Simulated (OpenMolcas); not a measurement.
**Run report: Cu³⁺, multiconfigurational calculation**

- system: Cu³⁺, among 6 point charges of −1.1 e at 2.07 Å, octahedron (Oh), whose field is part of the energies.
- method: state-averaged CASSCF, active space 8 electrons in the shell 3d, basis ANO-RCC-VDZP, DKH2 scalar Hamiltonian, spin-orbit coupling by RASSI with atomic mean-field integrals (OpenMolcas)

**Input**
```
&GATEWAY
Coord
1

Cu 0.0 0.0 0.0
Basis=ANO-RCC-VDZP
Group=XYZ
NoMove
AngMom=0.0 0.0 0.0
AMFI
XField
3 Angstrom 0
2.070000 0.000000 0.000000 -1.100000
0.000000 2.070000 0.000000 -1.100000
0.000000 0.000000 2.070000 -1.100000
&SEWARD
&RASSCF
FileOrb=start.orb
Symmetry=1
Spin=3
nActEl=8 0 0
Inactive=3 6
Ras2=5 0
CIRoot=10 10 1
SDav=10
CIMx=300
Iter=120 100
PrWF=0.3
OrbListing=Nothing
MaxOrb=0
>>> COPY $Project.JobIph JOB001
&RASSCF
FileOrb=start.orb
Symmetry=1
Spin=1
nActEl=8 0 0
Inactive=3 6
Ras2=5 0
CIRoot=15 15 1
SDav=15
CIMx=300
Iter=120 100
PrWF=0.3
OrbListing=Nothing
MaxOrb=0
>>> COPY $Project.JobIph JOB002
&RASSI
NrOfJobIphs=2 10 15
1 2 3 4 5 6 7 8 9 10
1 2 3 4 5 6 7 8 9 10 11 12 13 14 15
IphNames
JOB001
JOB002
EJob
SpinOrbit
DIPRint=1.0
SOCoupling=1000.0
Subsets=2
Property=9
'ANGMOM' 1 'ANGMOM' 2 'ANGMOM' 3 'MLTPL  1' 1 'MLTPL  1' 2 'MLTPL  1' 3
'AMFI' 1 'AMFI' 2 'AMFI' 3
SOProperty=3
'ANGMOM' 1 'ANGMOM' 2 'ANGMOM' 3
```

The file start.orb holds starting orbitals from an earlier step. A driver script formed the levels outside the program, from RASSI's spin-orbit matrix and the active-space energies, averaged over the components of each term or state.

Launched with:
```bash
OMP_NUM_THREADS=1 MOLCAS_MEM=1689 MOLCAS_PROJECT=a pymolcas a.inp > a.log  # once for each step of the input, in one work folder
```

**Log (extracts)**
```
--- SEWARD ---
Basis set label: CU.ANO-RCC...5S4P2D1F.

      Electronic valence basis set:
      ------------------
      Associated Effective Charge  29.000000 au
      Associated Actual Charge     29.000000 au
      Nuclear Model: Point charge

      Shell  nPrim  nBasis  Cartesian Spherical Contaminant
         s      21       5        X
         p      15       4        X
         d      10       2                 X
         f       6       1                 X
                  Relativistic Douglas-Kroll-Hess integrals:
                    - DKH order of Hamiltonian: 2
                    - DKH order of Properties : 0
                  Atomic mean-field integrals
--- RASSCF ---
Wave function specifications:
      -----------------------------

      Number of closed shell electrons          18
      Number of electrons in active shells       8
      Max number of holes in RAS1 space          0
      Max nr of electrons in RAS3 space          0
      Number of inactive orbitals                9
      Number of active orbitals                  5
      Number of secondary orbitals              20
      Spin quantum number                      1.0
      State symmetry                             1
Orbital specifications:
      -----------------------

      Symmetry species                           1   2
                                                ag  au
      Frozen orbitals                            0   0
      Inactive orbitals                          3   6
      Active orbitals                            5   0
      RAS1 orbitals                              0   0
      RAS2 orbitals                              5   0
      RAS3 orbitals                              0   0
      Secondary orbitals                         7  13
      Deleted orbitals                           0   0
      Number of basis functions                 15  19
      Number of CSFs                            10
      Number of root(s) required                10
      Iter CI   SX   CI       RASSCF       Energy    max ROT     max BLB   max BLB  Level Ln srch  Step   QN
          iter iter root      energy       change     param      element    value   shift minimum  type update
 Nr of preliminary CI iterations:   1
      Total energies have been shifted. Add                -1000.00 au
        1   1    5    0  -655.52894391    0.00E+00  -1.48E-01*   6  13 1  7.59E-01*  0.00   0.00    SX    NO
        2   1    5    0  -655.83538935   -3.06E-01* -8.00E-02    6  12 2  4.85E-01*  0.00   0.00    SX    NO
        3   1    5    0  -655.88114558   -4.58E-02*  6.51E-02    6  12 2 -2.86E-01*  0.00   0.00    SX    NO
        4   1    5    0  -655.90805354   -2.69E-02* -5.09E-02    6  12 2  2.32E-01*  0.00   0.00    SX    NO
        5   1    5    0  -655.91933828   -1.13E-02* -2.07E-02    6  12 2 -1.84E-01*  0.00   0.55    LS   YES
        6   1    4    0  -655.94331669   -2.40E-02* -2.57E-03    8  15 1  1.69E-02*  0.00   1.11    QN   YES
        7   1    4    0  -655.94354512   -2.28E-04* -6.40E-05    6  12 2  1.13E-03*  0.00   0.97    QN   YES
        8   1    3    0  -655.94354555   -4.32E-07* -8.06E-06    5  11 2  9.19E-05   0.00   1.05    QN   YES
        9   1    3    0  -655.94354555   -3.68E-09  -1.47E-06    6  13 1  6.31E-06   0.00   1.08    QN   YES
      Convergence after  9 iterations
       10   1    3    0  -655.94354555   -3.30E-11  -1.47E-06    6  13 1  4.27E-07   0.00   1.08    QN   YES
      Natural orbitals and occupation numbers for root  1
      sym 1:   2.000000   2.000000   1.000000   2.000000   1.000000
      Natural orbitals and occupation numbers for root  2
      sym 1:   1.175697   1.175697   2.000000   1.824303   1.824303
      Natural orbitals and occupation numbers for root  3
      sym 1:   1.049444   1.950556   1.049444   2.000000   1.950556
::    RASSCF root number  1 Total energy:  -1655.98086397
::    RASSCF root number  2 Total energy:  -1655.97485126
::    RASSCF root number  3 Total energy:  -1655.97485126
::    RASSCF root number  4 Total energy:  -1655.97485126
::    RASSCF root number  5 Total energy:  -1655.97007110
::    RASSCF root number  6 Total energy:  -1655.97007110
::    RASSCF root number  7 Total energy:  -1655.97007110
::    RASSCF root number  8 Total energy:  -1655.87327483
::    RASSCF root number  9 Total energy:  -1655.87327483
::    RASSCF root number 10 Total energy:  -1655.87327483
--- RASSCF ---
Wave function specifications:
      -----------------------------

      Number of closed shell electrons          18
      Number of electrons in active shells       8
      Max number of holes in RAS1 space          0
      Max nr of electrons in RAS3 space          0
      Number of inactive orbitals                9
      Number of active orbitals                  5
      Number of secondary orbitals              20
      Spin quantum number                      0.0
      State symmetry                             1
Orbital specifications:
      -----------------------

      Symmetry species                           1   2
                                                ag  au
      Frozen orbitals                            0   0
      Inactive orbitals                          3   6
      Active orbitals                            5   0
      RAS1 orbitals                              0   0
      RAS2 orbitals                              5   0
      RAS3 orbitals                              0   0
      Secondary orbitals                         7  13
      Deleted orbitals                           0   0
      Number of basis functions                 15  19
      Number of CSFs                            15
      Number of root(s) required                15
      Iter CI   SX   CI       RASSCF       Energy    max ROT     max BLB   max BLB  Level Ln srch  Step   QN
          iter iter root      energy       change     param      element    value   shift minimum  type update
 Nr of preliminary CI iterations:   1
      Total energies have been shifted. Add                -1000.00 au
        1   1    3    0  -655.84680467    0.00E+00  -3.26E-03    5  12 1 -1.25E-02*  0.00   0.00    SX    NO
        2   1    4    0  -655.84688276   -7.81E-05* -2.06E-03    6  10 2 -1.10E-02*  0.00   0.00    SX    NO
        3   1    4    0  -655.84690219   -1.94E-05*  1.84E-03    6  10 2  7.71E-03*  0.00   0.00    SX    NO
        4   1    4    0  -655.84691509   -1.29E-05*  1.54E-03    6  10 2 -6.74E-03*  0.00   0.00    SX    NO
        5   1    4    0  -655.84692435   -9.27E-06*  7.02E-04    6  10 2  5.65E-03*  0.00   0.54    LS   YES
        6   1    3    0  -655.84694722   -2.29E-05*  3.37E-06    5  12 1 -2.05E-05   0.00   1.00    QN   YES
        7   1    2    0  -655.84694722   -3.87E-10  -1.91E-07    6  10 2 -2.38E-06   0.00   1.05    QN   YES
      Convergence after  7 iterations
        8   1    2    0  -655.84694722   -4.32E-12  -1.91E-07    6  10 2 -2.50E-07   0.00   1.05    QN   YES
      Natural orbitals and occupation numbers for root  1
      sym 1:   1.323380   1.884279   1.569016   1.899945   1.323380
      Natural orbitals and occupation numbers for root  2
      sym 1:   1.323380   1.999810   1.684548   1.668882   1.323380
      Natural orbitals and occupation numbers for root  3
      sym 1:   1.399958   1.491568   1.729206   1.456709   1.922558
::    RASSCF root number  1 Total energy:  -1655.89320165
::    RASSCF root number  2 Total energy:  -1655.89320165
::    RASSCF root number  3 Total energy:  -1655.88963141
::    RASSCF root number  4 Total energy:  -1655.88963141
::    RASSCF root number  5 Total energy:  -1655.88963141
::    RASSCF root number  6 Total energy:  -1655.84626250
::    RASSCF root number  7 Total energy:  -1655.84512130
::    RASSCF root number  8 Total energy:  -1655.84512130
::    RASSCF root number  9 Total energy:  -1655.84512130
::    RASSCF root number 10 Total energy:  -1655.84376406
::    RASSCF root number 11 Total energy:  -1655.84376406
::    RASSCF root number 12 Total energy:  -1655.84194467
::    RASSCF root number 13 Total energy:  -1655.84194467
::    RASSCF root number 14 Total energy:  -1655.84194467
::    RASSCF root number 15 Total energy:  -1655.65392221
--- RASSI ---
SPIN-FREE ENERGIES:
  (Shifted by EMIN (a.u.) =      -1655.9808639720)

 SF State       Relative EMIN(au)   Rel lowest level(eV)    D:o, cm**(-1)      L_eff

     1             0.0000000000        0.0000000000              0.0000         3.0
     2             0.0060127139        0.1636142816           1319.6382         3.0
     3             0.0060127139        0.1636142816           1319.6382         3.0
     4             0.0060127139        0.1636142816           1319.6382         3.0
     5             0.0107928762        0.2936891231           2368.7625         3.0
     6             0.0107928762        0.2936891231           2368.7625         3.0
     7             0.0107928762        0.2936891231           2368.7625         3.0
    11             0.0876623184        2.3854132050          19239.6550         2.0
    12             0.0876623184        2.3854132050          19239.6550         2.0
    13             0.0912325583        2.4825643817          20023.2321         2.0
    14             0.0912325583        2.4825643817          20023.2321         2.0
    15             0.0912325583        2.4825643817          20023.2321         2.0
    10             0.1075891395        2.9276496296          23613.0867         1.0
     8             0.1075891395        2.9276496296          23613.0867         1.0
     9             0.1075891395        2.9276496296          23613.0867         1.0
    16             0.1346014674        3.6626925189          29541.6074         4.0
    17             0.1357426700        3.6937462222          29792.0724         4.0
    18             0.1357426700        3.6937462222          29792.0724         4.0
    19             0.1357426700        3.6937462222          29792.0724         4.0
    20             0.1370999107        3.7306786240          30089.9524         4.0
    21             0.1370999107        3.7306786240          30089.9524         4.0
    22             0.1389193031        3.7801868127          30489.2628         4.0
    23             0.1389193031        3.7801868127          30489.2628         4.0
    24             0.1389193031        3.7801868127          30489.2628         4.0
    25             0.3269417624        8.8965385763          71755.4228         0.0
     Dipole printing threshold changed to   1.00000000E+00
Eigenvalues of complex Hamiltonian:
   -----------------------------------
  (Shifted by EMIN (a.u.) =      -1655.9808639720)

 SO State       Relative EMIN(au)   Rel lowest level(eV)    D:o, cm**(-1)     J-value

     1            -0.0039138525        0.0000000000              0.0000         2.9
     2            -0.0039138525        0.0000000000              0.0000         3.3
     3            -0.0039138525        0.0000000000              0.0000         3.1
     4             0.0007831849        0.1278128995           1030.8806         2.8
     5             0.0007831849        0.1278128995           1030.8806         3.5
     6             0.0017376536        0.1537853160           1240.3622         1.7
     7             0.0017376536        0.1537853160           1240.3622         3.7
     8             0.0017376536        0.1537853160           1240.3622         3.7
     9             0.0041854050        0.2203920244           1777.5816         3.2
    10             0.0081612993        0.3285816190           2650.1895         2.4
    11             0.0082860845        0.3319771974           2677.5767         2.3
    12             0.0082860845        0.3319771974           2677.5767         2.3
    13             0.0082860845        0.3319771974           2677.5767         2.3
    14             0.0106218994        0.3955379592           3190.2288         2.2
    15             0.0106218994        0.3955379592           3190.2288         2.2
    16             0.0106218994        0.3955379592           3190.2288         2.9
    17             0.0160415122        0.5430131365           4379.6963         1.9
    18             0.0160415122        0.5430131365           4379.6963         1.9
    19             0.0160415122        0.5430131365           4379.6963         1.4
    20             0.0173845499        0.5795590559           4674.4590         1.2
    21             0.0173845499        0.5795590559           4674.4590         2.0
    22             0.0863844049        2.4571407594          19818.1768         1.8
    23             0.0863844049        2.4571407594          19818.1768         1.4
    24             0.0893276371        2.5372301889          20464.1416         1.5
    25             0.0893276371        2.5372301889          20464.1416         1.8
    26             0.0893276371        2.5372301889          20464.1416         1.4
    27             0.1073517015        3.0276899671          24419.9665         2.0
    28             0.1073517015        3.0276899671          24419.9665         1.0
    29             0.1078976502        3.0425459885          24539.7884         1.5
    30             0.1078976502        3.0425459885          24539.7884         1.4
    31             0.1078976502        3.0425459885          24539.7884         1.8
    32             0.1097473934        3.0928800633          24945.7600         0.7
    33             0.1097473934        3.0928800633          24945.7600         0.8
    34             0.1097473934        3.0928800633          24945.7600         0.7
    35             0.1113874650        3.1375086863          25305.7142         0.0
    36             0.1347444895        3.7730857004          30431.9885         3.2
    37             0.1358818679        3.8040353447          30681.6142         2.6
    38             0.1358818679        3.8040353447          30681.6142         3.1
    39             0.1358818679        3.8040353447          30681.6142         3.7
    40             0.1372531175        3.8413489456          30982.5687         3.0
    41             0.1372531175        3.8413489456          30982.5687         3.3
Weights of the five most important spin-orbit-free states for each spin-orbit state.

 SO State  Total energy (au)           Spin-free states, spin, and weights
 -------------------------------------------------------------------------------------------------------
    1        -0.003914       1 1.0  0.7117    3 1.0  0.1314    2 1.0  0.0720    4 1.0  0.0682    6 1.0  0.0077
    2        -0.003914       1 1.0  0.7117    2 1.0  0.1195    4 1.0  0.1095    3 1.0  0.0426    5 1.0  0.0064
    3        -0.003914       1 1.0  0.7117    3 1.0  0.0976    4 1.0  0.0939    2 1.0  0.0801    7 1.0  0.0056
    4         0.000783       4 1.0  0.4192    2 1.0  0.2971    6 1.0  0.1417    7 1.0  0.0617    3 1.0  0.0515
    5         0.000783       3 1.0  0.4604    2 1.0  0.2148    5 1.0  0.1264    4 1.0  0.0926    7 1.0  0.0923
    6         0.001738       4 1.0  0.3227    2 1.0  0.3072    5 1.0  0.1739    7 1.0  0.1729    3 1.0  0.0151
    7         0.001738       3 1.0  0.3096    4 1.0  0.2528    6 1.0  0.1738    5 1.0  0.1393    2 1.0  0.0825
    8         0.001738       3 1.0  0.3202    2 1.0  0.2552    6 1.0  0.1730    7 1.0  0.1403    4 1.0  0.0695
    9         0.004185       5 1.0  0.3330    6 1.0  0.3330    7 1.0  0.3330   16 0.0  0.0011   10 1.0  0.0000
   10         0.008161       2 1.0  0.3333    4 1.0  0.3333    3 1.0  0.3333    1 1.0  0.0000    6 1.0  0.0000
   11         0.008286       1 1.0  0.2587    3 1.0  0.2443    2 1.0  0.1743    6 1.0  0.1196    7 1.0  0.0844
   12         0.008286       1 1.0  0.2587    2 1.0  0.2462    4 1.0  0.2377    5 1.0  0.1083    7 1.0  0.1036
```

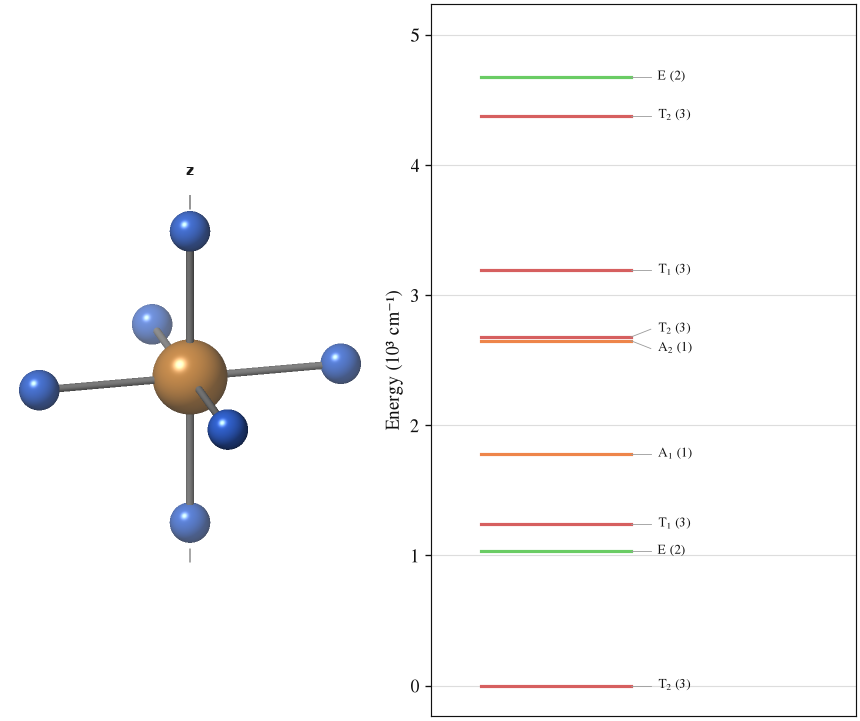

Figure 1. Cu³⁺ (3d⁸) among 6 point charges of −1.1 e at 2.07 Å, arranged as: octahedron (Oh), with its levels. Labels give the representation in O, Td, D4 or D3 as the site allows (double group for half-integer spin) where it could be assigned and, in brackets, the degeneracy; spin-free states, where drawn, share the zero of the spin-orbit levels. The ground level is T₂, 3-fold degenerate, 100 % from states of spin multiplicity 3. The next level lies at 1,030 cm⁻¹ (E).

**Summary**

- outcome: converged
- energy of the lowest spin-free term: −1655.98086 hartree
- energy of the lowest spin-orbit level: −1655.98478 hartree
- largest spread among components of a term: 0.0 cm⁻¹
- hardware: 1 thread of Intel Xeon @ 2.90GHz (Ice Lake), 192 GiB of memory available, shared host
- wall time: 6.2 s

**Notes**

Without dynamic correlation the splittings between terms come out too large, often by 20 to 50 %. Limits: point charges lack covalency, field too small at true ligand charges.
